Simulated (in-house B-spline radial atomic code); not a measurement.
**No³⁴⁺: binding energies from hole states**

Wanted: ΔSCF binding energies of No³⁴⁺.

Method: Dirac-Hartree-Fock, average of configuration, Fermi nucleus, basis-set limit. Code: in-house B-spline radial atomic code version 1.

### Step 1. What is computed

| Item | Value |
| --- | --- |
| element | nobelium (Z = 102) |
| charge | +34 |
| electrons | 68 |
| configuration | [Xe] 4f14 |
| Hamiltonian | Dirac-Coulomb |
| nucleus | Fermi, rms radius 5.899 fm |

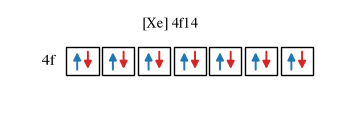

The shells outside the core, filled by Hund's rule for the drawing.

Settings, as recorded:

```ini
Z = 102
electrons = 68.0
configuration = [Xe] 4f14
hamiltonian = dirac
method = hf
spin_polarised = False
nucleus = fermi
rms_radius = 5.8989240695087215
mass_number = 259
atomic_mass = 259.100998364
speed_of_light = 137.035999084
```

From the earlier run of the reference: total energy -36220.991827 hartree. Levels, eight at most:

```
orbital  occupation  energy (eV)  <r> (bohr)
  4p3/2           4     -2525.33      0.3015
  4d3/2           4     -2199.27      0.2943
  4d5/2           6     -2121.30      0.3046
  4f5/2           6     -1697.72      0.2841
  4f7/2           8     -1675.72      0.2889
  5s1/2           2     -1457.66      0.5168
  5p1/2           2     -1358.65      0.5243
  5p3/2           4     -1220.09      0.5810
```

### Step 2. The 1s hole

Settings: those of step 1 with these lines changed.

```diff
@@ -1,4 +1,4 @@
 Z = 102
-electrons = 68.0
-configuration = [Xe] 4f14
+electrons = 67.0
+configuration = 1s1 2s2 2p6 3s2 3p6 3d10 4s2 4p6 4d10 4f14 5s2 5p6
 hamiltonian = dirac
```

Results of the run (chosen fields of its result record, rounded):

```text
{
  "status": "converged",
  "iterations": 9,
  "energy [hartree]": {"total": -30658.0470574, "kinetic": 39213.9130719, "nuclear": -79292.2488578, "coulomb": 9854.10618614, "exact_exchange": -433.81745763},
  "breit [hartree]": {"gaunt": 33.0752, "retardation": -4.329899, "frequency_dependence": -0.9166972},
  "qed [hartree]": {"self_energy": 34.64241, "uehling": -9.965905, "wichmann_kroll": 0.5885701},
  "recoil [hartree]": 0.03810715,
  "total_with_corrections [hartree]": -30604.9152676,
  "orbitals [hartree, bohr; first row names the columns]": [
    ["name", "occ", "eps", "<r>"],
    ["1s1/2", 1.0, -5642.9326, 0.011601],
    ["2s1/2", 2.0, -1144.5195, 0.04741],
    ["2p1/2", 2.0, -1116.0411, 0.037574],
    ["2p3/2", 4.0, -868.56704, 0.049248],
    ["3s1/2", 2.0, -332.98776, 0.12386],
    ["3p1/2", 2.0, -318.13852, 0.11517],
    ["3p3/2", 4.0, -258.80621, 0.13582],
    ["3d3/2", 4.0, -233.81088, 0.11638],
    ["3d5/2", 6.0, -222.569, 0.12233],
    ["4s1/2", 2.0, -120.52287, 0.26501],
    ["4p1/2", 2.0, -113.19881, 0.26078],
    ["4p3/2", 4.0, -96.425295, 0.29732],
    ["4d3/2", 4.0, -84.306053, 0.28967],
    ["4d5/2", 6.0, -81.283855, 0.30006],
    ["4f5/2", 6.0, -65.439762, 0.27917],
    ["4f7/2", 8.0, -64.581147, 0.28401],
    ["5s1/2", 2.0, -55.85924, 0.50896],
    ["5p1/2", 2.0, -52.281651, 0.51471],
    ["5p3/2", 4.0, -46.91501, 0.57091]
  ],
  "sum_r [bohr^k]": {"-1": 777.595, "1": 16.07736, "2": 5.968585},
  "energy_minus_base [hartree]": 5562.94477,
  "energy_minus_base_with_corrections [hartree]": 5523.74533
}
```

Wall time 0.97 s (1 thread, shared host).

energy_minus_base is the energy less that of the reference run.

### Step 3. The 2s hole

Settings: those of step 2 with these lines changed.

```diff
@@ -2,3 +2,3 @@
 electrons = 67.0
-configuration = 1s1 2s2 2p6 3s2 3p6 3d10 4s2 4p6 4d10 4f14 5s2 5p6
+configuration = 1s2 2s1 2p6 3s2 3p6 3d10 4s2 4p6 4d10 4f14 5s2 5p6
 hamiltonian = dirac
```

Results of the run:

```text
{
  "status": "converged",
  "iterations": 9,
  "energy [hartree]": {"total": -35100.2346898, "kinetic": 45526.5181598, "nuclear": -90178.6878235, "coulomb": 10040.3883358, "exact_exchange": -488.453361904},
  "breit [hartree]": {"gaunt": 57.69237, "retardation": -5.990572, "frequency_dependence": -1.722886},
  "qed [hartree]": {"self_energy": 50.59962, "uehling": -14.97972, "wichmann_kroll": 0.889537},
  "recoil [hartree]": 0.03944611,
  "total_with_corrections [hartree]": -35013.7068985,
  "orbitals [hartree, bohr; first row names the columns]": [
    ["name", "occ", "eps", "<r>"],
    ["1s1/2", 2.0, -5588.2884, 0.01162],
    ["2s1/2", 1.0, -1137.9839, 0.047794],
    ["2p1/2", 2.0, -1102.5691, 0.037938],
    ["2p3/2", 4.0, -861.66353, 0.049537],
    ["3s1/2", 2.0, -331.22903, 0.12428],
    ["3p1/2", 2.0, -315.88733, 0.11584],
    ["3p3/2", 4.0, -257.71374, 0.13628],
    ["3d3/2", 4.0, -233.56175, 0.11662],
    ["3d5/2", 6.0, -222.43931, 0.1225],
    ["4s1/2", 2.0, -120.07118, 0.26583],
    ["4p1/2", 2.0, -112.61906, 0.26193],
    ["4p3/2", 4.0, -96.146733, 0.2981],
    ["4d3/2", 4.0, -84.247665, 0.28999],
    ["4d5/2", 6.0, -81.258966, 0.30027],
    ["4f5/2", 6.0, -65.528717, 0.27891],
    ["4f7/2", 8.0, -64.667665, 0.28375],
    ["5s1/2", 2.0, -55.718441, 0.51022],
    ["5p1/2", 2.0, -52.103765, 0.51648],
    ["5p3/2", 4.0, -46.8266, 0.57204]
  ],
  "sum_r [bohr^k]": {"-1": 884.4324, "1": 16.06647, "2": 5.984283},
  "energy_minus_base [hartree]": 1120.75714,
  "energy_minus_base_with_corrections [hartree]": 1114.9537
}
```

Wall time 0.87 s (1 thread, shared host).

### Step 4. The 2p1/2 hole

In configurations, a minus sign after the shell means j = l − 1/2 and a plus sign j = l + 1/2; the count of electrons follows.

Settings: those of step 3 with these lines changed.

```diff
@@ -2,3 +2,3 @@
 electrons = 67.0
-configuration = 1s2 2s1 2p6 3s2 3p6 3d10 4s2 4p6 4d10 4f14 5s2 5p6
+configuration = 1s2 2s2 2p-1 2p+4 3s2 3p6 3d10 4s2 4p6 4d10 4f14 5s2 5p6
 hamiltonian = dirac
```

Results of the run:

```text
{
  "status": "converged",
  "iterations": 9,
  "energy [hartree]": {"total": -35135.9189978, "kinetic": 45580.68548, "nuclear": -90235.2024122, "coulomb": 10008.297122, "exact_exchange": -489.699187553},
  "breit [hartree]": {"gaunt": 55.27074, "retardation": -5.793918, "frequency_dependence": -1.70345},
  "qed [hartree]": {"self_energy": 53.51995, "uehling": -15.84428, "wichmann_kroll": 0.9336593},
  "recoil [hartree]": 0.04376855,
  "total_with_corrections [hartree]": -35049.4925278,
  "orbitals [hartree, bohr; first row names the columns]": [
    ["name", "occ", "eps", "<r>"],
    ["1s1/2", 2.0, -5595.1609, 0.01161],
    ["2s1/2", 2.0, -1138.0113, 0.047633],
    ["2p1/2", 1.0, -1107.2118, 0.038057],
    ["2p3/2", 4.0, -864.46458, 0.049452],
    ["3s1/2", 2.0, -331.83692, 0.1242],
    ["3p1/2", 2.0, -315.8081, 0.11572],
    ["3p3/2", 4.0, -258.0686, 0.13614],
    ["3d3/2", 4.0, -233.50828, 0.11661],
    ["3d5/2", 6.0, -222.59934, 0.12239],
    ["4s1/2", 2.0, -120.21974, 0.26558],
    ["4p1/2", 2.0, -112.60858, 0.2619],
    ["4p3/2", 4.0, -96.236752, 0.29786],
    ["4d3/2", 4.0, -84.233492, 0.29],
    ["4d5/2", 6.0, -81.299151, 0.3001],
    ["4f5/2", 6.0, -65.50709, 0.27898],
    ["4f7/2", 8.0, -64.648243, 0.2838],
    ["5s1/2", 2.0, -55.764122, 0.50983],
    ["5p1/2", 2.0, -52.101296, 0.51647],
    ["5p3/2", 4.0, -46.855279, 0.57169]
  ],
  "sum_r [bohr^k]": {"-1": 885.0089, "1": 16.07023, "2": 5.980916},
  "energy_minus_base [hartree]": 1085.07283,
  "energy_minus_base_with_corrections [hartree]": 1079.16807
}
```

Wall time 0.95 s (1 thread, shared host).

### Step 5. The 2p3/2 hole

Settings: those of step 4 with these lines changed.

```diff
@@ -2,3 +2,3 @@
 electrons = 67.0
-configuration = 1s2 2s2 2p-1 2p+4 3s2 3p6 3d10 4s2 4p6 4d10 4f14 5s2 5p6
+configuration = 1s2 2s2 2p-2 2p+3 3s2 3p6 3d10 4s2 4p6 4d10 4f14 5s2 5p6
 hamiltonian = dirac
```

Results of the run:

```text
{
  "status": "converged",
  "iterations": 9,
  "energy [hartree]": {"total": -35374.2244502, "kinetic": 46564.2445841, "nuclear": -91493.4994164, "coulomb": 10050.0340628, "exact_exchange": -495.003680785},
  "breit [hartree]": {"gaunt": 57.74457, "retardation": -5.780677, "frequency_dependence": -1.319277},
  "qed [hartree]": {"self_energy": 53.70289, "uehling": -16.05887, "wichmann_kroll": 0.94888},
  "recoil [hartree]": 0.04214808,
  "total_with_corrections [hartree]": -35284.9447761,
  "orbitals [hartree, bohr; first row names the columns]": [
    ["name", "occ", "eps", "<r>"],
    ["1s1/2", 2.0, -5586.4016, 0.011616],
    ["2s1/2", 2.0, -1135.7118, 0.047689],
    ["2p1/2", 2.0, -1103.0596, 0.037957],
    ["2p3/2", 3.0, -862.68802, 0.049722],
    ["3s1/2", 2.0, -331.45267, 0.12432],
    ["3p1/2", 2.0, -315.8405, 0.11586],
    ["3p3/2", 4.0, -257.55202, 0.13621],
    ["3d3/2", 4.0, -233.59693, 0.1166],
    ["3d5/2", 6.0, -222.29759, 0.12257],
    ["4s1/2", 2.0, -120.12249, 0.26577],
    ["4p1/2", 2.0, -112.60762, 0.26195],
    ["4p3/2", 4.0, -96.108795, 0.29818],
    ["4d3/2", 4.0, -84.259724, 0.28996],
    ["4d5/2", 6.0, -81.229273, 0.30037],
    ["4f5/2", 6.0, -65.534615, 0.2789],
    ["4f7/2", 8.0, -64.671509, 0.28375],
    ["5s1/2", 2.0, -55.733836, 0.5101],
    ["5p1/2", 2.0, -52.10009, 0.51651],
    ["5p3/2", 4.0, -46.814636, 0.57218]
  ],
  "sum_r [bohr^k]": {"-1": 897.3486, "1": 16.06628, "2": 5.985225},
  "energy_minus_base [hartree]": 846.767377,
  "energy_minus_base_with_corrections [hartree]": 843.715822
}
```

Run time: 1.1 s. Hardware: 1 thread, shared host.

### Step 6. The 3s hole

Settings: those of step 5 with these lines changed.

```diff
@@ -2,3 +2,3 @@
 electrons = 67.0
-configuration = 1s2 2s2 2p-2 2p+3 3s2 3p6 3d10 4s2 4p6 4d10 4f14 5s2 5p6
+configuration = 1s2 2s2 2p6 3s1 3p6 3d10 4s2 4p6 4d10 4f14 5s2 5p6
 hamiltonian = dirac
```

Results of the run:

```text
{
  "status": "converged",
  "iterations": 9,
  "energy [hartree]": {"total": -35897.2513568, "kinetic": 46900.7893024, "nuclear": -92464.2085909, "coulomb": 10172.047197, "exact_exchange": -505.879265305},
  "breit [hartree]": {"gaunt": 60.58117, "retardation": -6.266553, "frequency_dependence": -1.677989},
  "qed [hartree]": {"self_energy": 53.2163, "uehling": -15.77938, "wichmann_kroll": 0.9339534},
  "recoil [hartree]": 0.04068529,
  "total_with_corrections [hartree]": -35806.2031681,
  "orbitals [hartree, bohr; first row names the columns]": [
    ["name", "occ", "eps", "<r>"],
    ["1s1/2", 2.0, -5574.8631, 0.011619],
    ["2s1/2", 2.0, -1129.2461, 0.047827],
    ["2p1/2", 2.0, -1094.4121, 0.038075],
    ["2p3/2", 4.0, -855.41786, 0.049709],
    ["3s1/2", 1.0, -330.06251, 0.1251],
    ["3p1/2", 2.0, -313.25503, 0.11642],
    ["3p3/2", 4.0, -255.74777, 0.13699],
    ["3d3/2", 4.0, -231.62658, 0.1174],
    ["3d5/2", 6.0, -220.77475, 0.12325],
    ["4s1/2", 2.0, -119.675, 0.26635],
    ["4p1/2", 2.0, -112.18692, 0.26284],
    ["4p3/2", 4.0, -95.811376, 0.29903],
    ["4d3/2", 4.0, -83.935255, 0.29109],
    ["4d5/2", 6.0, -80.993977, 0.30129],
    ["4f5/2", 6.0, -65.554057, 0.27928],
    ["4f7/2", 8.0, -64.702458, 0.28405],
    ["5s1/2", 2.0, -55.602784, 0.5112],
    ["5p1/2", 2.0, -51.974632, 0.51776],
    ["5p3/2", 4.0, -46.719454, 0.57335]
  ],
  "sum_r [bohr^k]": {"-1": 906.8585, "1": 16.03491, "2": 5.999012},
  "energy_minus_base [hartree]": 323.74047,
  "energy_minus_base_with_corrections [hartree]": 322.45743
}
```

Run time: 0.86 s. Hardware: 1 thread, shared host.

### Step 7. The 3p1/2 hole

Settings: those of step 6 with these lines changed.

```diff
@@ -2,3 +2,3 @@
 electrons = 67.0
-configuration = 1s2 2s2 2p6 3s1 3p6 3d10 4s2 4p6 4d10 4f14 5s2 5p6
+configuration = 1s2 2s2 2p6 3s2 3p-1 3p+4 3d10 4s2 4p6 4d10 4f14 5s2 5p6
 hamiltonian = dirac
```

Results of the run:

```text
{
  "status": "converged",
  "iterations": 9,
  "energy [hartree]": {"total": -35913.5594458, "kinetic": 46924.9633029, "nuclear": -92492.9886955, "coulomb": 10160.9707423, "exact_exchange": -506.504795616},
  "breit [hartree]": {"gaunt": 60.09547, "retardation": -6.232043, "frequency_dependence": -1.695361},
  "qed [hartree]": {"self_energy": 53.88133, "uehling": -15.98071, "wichmann_kroll": 0.9439747},
  "recoil [hartree]": 0.04172172,
  "total_with_corrections [hartree]": -35822.5050636,
  "orbitals [hartree, bohr; first row names the columns]": [
    ["name", "occ", "eps", "<r>"],
    ["1s1/2", 2.0, -5576.2284, 0.011618],
    ["2s1/2", 2.0, -1130.1414, 0.047782],
    ["2p1/2", 2.0, -1094.6101, 0.038104],
    ["2p3/2", 4.0, -856.0395, 0.049697],
    ["3s1/2", 2.0, -329.49553, 0.12476],
    ["3p1/2", 1.0, -314.23885, 0.11677],
    ["3p3/2", 4.0, -256.31432, 0.13687],
    ["3d3/2", 4.0, -231.42459, 0.11735],
    ["3d5/2", 6.0, -221.08382, 0.12318],
    ["4s1/2", 2.0, -119.80773, 0.26638],
    ["4p1/2", 2.0, -112.09259, 0.26267],
    ["4p3/2", 4.0, -95.869327, 0.29891],
    ["4d3/2", 4.0, -83.946249, 0.29102],
    ["4d5/2", 6.0, -81.027424, 0.30116],
    ["4f5/2", 6.0, -65.523167, 0.27938],
    ["4f7/2", 8.0, -64.72433, 0.28388],
    ["5s1/2", 2.0, -55.637723, 0.51096],
    ["5p1/2", 2.0, -51.952816, 0.51789],
    ["5p3/2", 4.0, -46.736215, 0.57316]
  ],
  "sum_r [bohr^k]": {"-1": 907.146, "1": 16.03856, "2": 5.997841},
  "energy_minus_base [hartree]": 307.432381,
  "energy_minus_base_with_corrections [hartree]": 306.155534
}
```

It took 0.79 s on 1 thread, shared host.

### Step 8. The 3p3/2 hole

Settings: those of step 7 with these lines changed.

```diff
@@ -2,3 +2,3 @@
 electrons = 67.0
-configuration = 1s2 2s2 2p6 3s2 3p-1 3p+4 3d10 4s2 4p6 4d10 4f14 5s2 5p6
+configuration = 1s2 2s2 2p6 3s2 3p-2 3p+3 3d10 4s2 4p6 4d10 4f14 5s2 5p6
 hamiltonian = dirac
```

Results of the run:

```text
{
  "status": "converged",
  "iterations": 9,
  "energy [hartree]": {"total": -35970.4976631, "kinetic": 47161.8784577, "nuclear": -92807.4132326, "coulomb": 10183.629586, "exact_exchange": -508.592474245},
  "breit [hartree]": {"gaunt": 60.62564, "retardation": -6.232294, "frequency_dependence": -1.586235},
  "qed [hartree]": {"self_energy": 53.93257, "uehling": -16.03943, "wichmann_kroll": 0.948064},
  "recoil [hartree]": 0.04125303,
  "total_with_corrections [hartree]": -35878.8080878,
  "orbitals [hartree, bohr; first row names the columns]": [
    ["name", "occ", "eps", "<r>"],
    ["1s1/2", 2.0, -5574.0225, 0.011619],
    ["2s1/2", 2.0, -1129.0662, 0.0478],
    ["2p1/2", 2.0, -1093.9763, 0.038077],
    ["2p3/2", 4.0, -854.84188, 0.049753],
    ["3s1/2", 2.0, -329.08483, 0.12481],
    ["3p1/2", 2.0, -313.40772, 0.11647],
    ["3p3/2", 3.0, -256.04916, 0.13744],
    ["3d3/2", 4.0, -231.44582, 0.11747],
    ["3d5/2", 6.0, -220.40464, 0.12331],
    ["4s1/2", 2.0, -119.73313, 0.26656],
    ["4p1/2", 2.0, -112.16017, 0.26293],
    ["4p3/2", 4.0, -95.753059, 0.29883],
    ["4d3/2", 4.0, -83.903452, 0.29122],
    ["4d5/2", 6.0, -80.952959, 0.30147],
    ["4f5/2", 6.0, -65.542331, 0.27941],
    ["4f7/2", 8.0, -64.657888, 0.28434],
    ["5s1/2", 2.0, -55.616149, 0.51116],
    ["5p1/2", 2.0, -51.966178, 0.51785],
    ["5p3/2", 4.0, -46.701737, 0.57351]
  ],
  "sum_r [bohr^k]": {"-1": 910.2296, "1": 16.02981, "2": 5.999904},
  "energy_minus_base [hartree]": 250.494164,
  "energy_minus_base_with_corrections [hartree]": 249.85251
}
```

Wall time 1 s (1 thread, shared host).

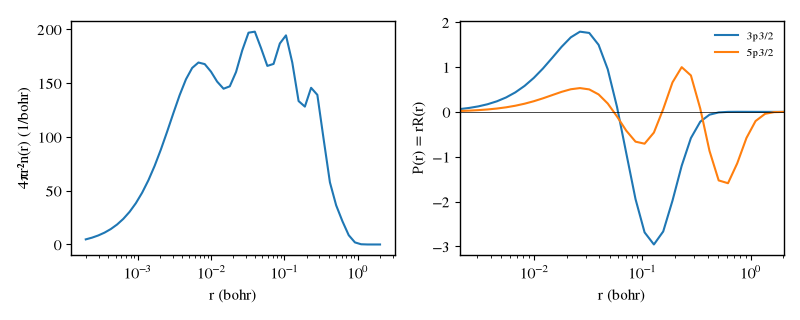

Radial density (left) and the radial functions of 3p3/2, 5p3/2 (right).

Clear maxima of the radial density (full grid of the record): 0.0067, 0.040, 0.10, 0.23 bohr.

X-ray form factor of the spherical density:

```
sinθ/λ (1/Å)  f (electrons)
           0         67.000
         0.1         66.561
         0.2         65.274
         0.3         63.230
         0.4         60.566
         0.6         54.042
         0.8         47.006
           1         40.420
         1.4         30.026
         1.8         23.010
         2.5         16.066
           4         10.505
           6          6.092
```

### Step 9. What the holes cost

| hole | ΔSCF (eV) | with Breit, QED, recoil (eV) | −ε of the parent (eV) | −ε less ΔSCF (eV) |
| --- | --- | --- | --- | --- |
| 1s | 151375.4 | 150308.8 | 151473.6 | 98.14 |
| 2s | 30497.4 | 30339.4 | 30549.2 | 51.87 |
| 2p1/2 | 29526.3 | 29365.7 | 29584.9 | 58.54 |
| 2p3/2 | 23041.7 | 22958.7 | 23091.8 | 50.06 |
| 3s | 8809.43 | 8774.51 | 8833.33 | 23.90 |
| 3p1/2 | 8365.66 | 8330.92 | 8391.37 | 25.71 |
| 3p3/2 | 6816.29 | 6798.83 | 6837.68 | 21.39 |

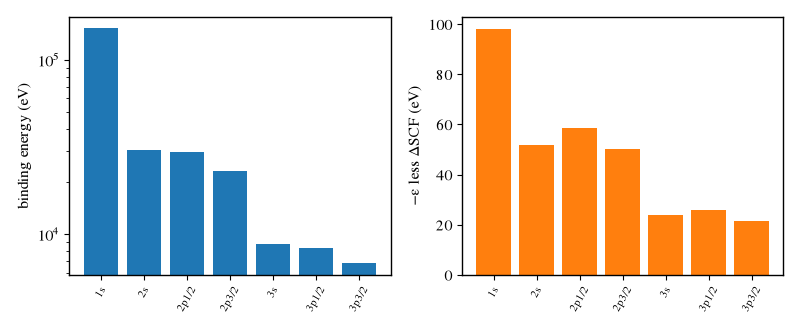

Binding energies (left) and their distance from the parent's orbital energies (right).

**Reading.** Koopmans' values overshoot, as they freeze the orbitals; relaxation lowers the cost by 98.1 eV for 1s and 21.39 eV for 3p3/2. The difference of the 1s and 2p3/2 holes gives a Kα1 line at 127350.1 eV for this charge state (with Breit, QED and recoil). The spin-orbit splitting of the 2p hole is 6406.98 eV with those corrections. Values are for the free ion, measured from the vacuum level.
